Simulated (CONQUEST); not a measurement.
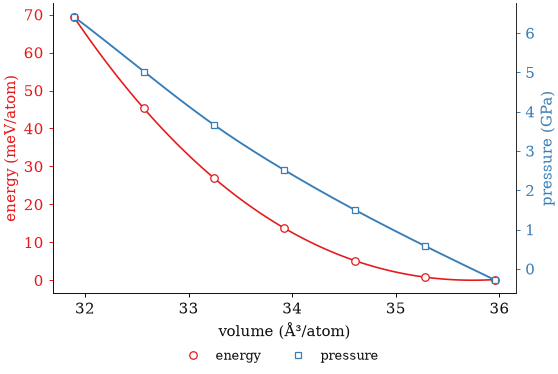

The picture above shows the energy and pressure against volume for Te, space group P3_121 (No. 152).

The given structure:
```yaml
crystal:
  lattice:
    - [4.45400, 0.00000, 0.00000]
    - [0.00000, 5.92400, 0.00000]
    - [0.00000, 0.00000, 7.71455]
  atoms:
    - { symbol: Te, position: [0.36550, 0.00000, 0.36550] }
    - { symbol: Te, position: [0.86550, 0.00000, 0.86550] }
    - { symbol: Te, position: [0.26900, 0.66667, 0.00000] }
    - { symbol: Te, position: [0.76900, 0.66667, 0.50000] }
    - { symbol: Te, position: [0.36550, 0.33333, 0.63450] }
    - { symbol: Te, position: [0.86550, 0.33333, 0.13450] }
```

Calculation (CONQUEST 1.3): DFT in numerical atomic orbitals with pseudopotentials, no spin polarisation; energies at scaled volumes of the given cell, shape and fractions fixed, counted from the fit's minimum, third-order Birch-Murnaghan fit. Level: PBE.

k mesh 6×5×4; occupations Fermi–Dirac; smearing width 0.05 eV; potentials PseudoDojo NC PBE; program settings basis DZP, grid points 48,60,72.

Q: What equilibrium volume and bulk modulus follow from the curve?

A: A third-order Birch–Murnaghan fit gives V0 = 35.74 Å³/atom, B0 = 43 GPa and B′ = 4.8.

Q: How does the pressure vary with volume?

A: It falls from 6.42 GPa at volume 31.89 Å³/atom to −0.29 GPa at 35.96 Å³/atom, and changes sign near 35.73 Å³/atom.

Note: shape and atomic fractions are frozen while scaling, which makes layered, chain and framework solids too stiff.

The PBE equation of state behind this needed 3.8 min of wall time on one thread of AMD EPYC 9R45 (Zen 5). The host was shared with other jobs, which can slow a run.
